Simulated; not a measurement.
# The band structure of GaGeTe

A slab with the composition GaGeTe, 8.2 Å thick, a = 4.072 Å in the plane. The plot shows bands calculated with the PBE functional (a plane-wave cutoff of 420 eV and 6 × 6 × 1 k-points). Dots are the computed points. Zero is the top of the valence band.

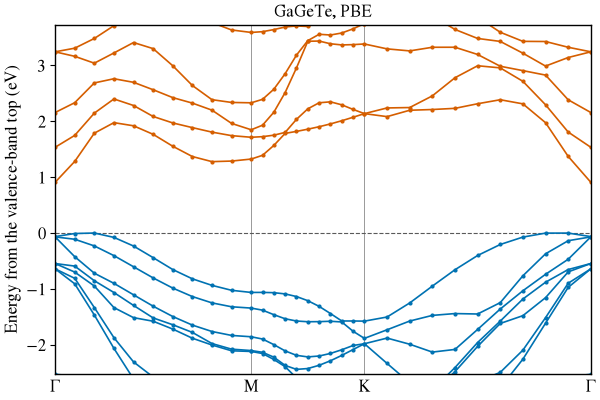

Along this path the valence-band top lies between Γ and M (about 20 % of the way from Γ) and the conduction-band bottom at Γ. The gap between them is 0.91 eV and indirect; the smallest vertical gap is 0.97 eV, at Γ. Another maximum, between Γ and K (about 10 % of the way from Γ), lies only 1 meV lower. Gaps from PBE tend to fall short of measured ones, often by a third or more. Spin–orbit coupling is left out.

| point | highest filled (eV) | lowest empty (eV) | difference (eV) |
| --- | --- | --- | --- |
| Γ | −0.06 | 0.91 | 0.97 |
| M | −1.06 | 1.32 | 2.39 |
| K | −1.58 | 2.14 | 3.72 |

Run time: 10 s on 4 threads of Arm Neoverse V1, shared host (SCF and bands, PBE, GaGeTe, 6 atoms, k-mesh 6×6×1, cutoff 420 eV).
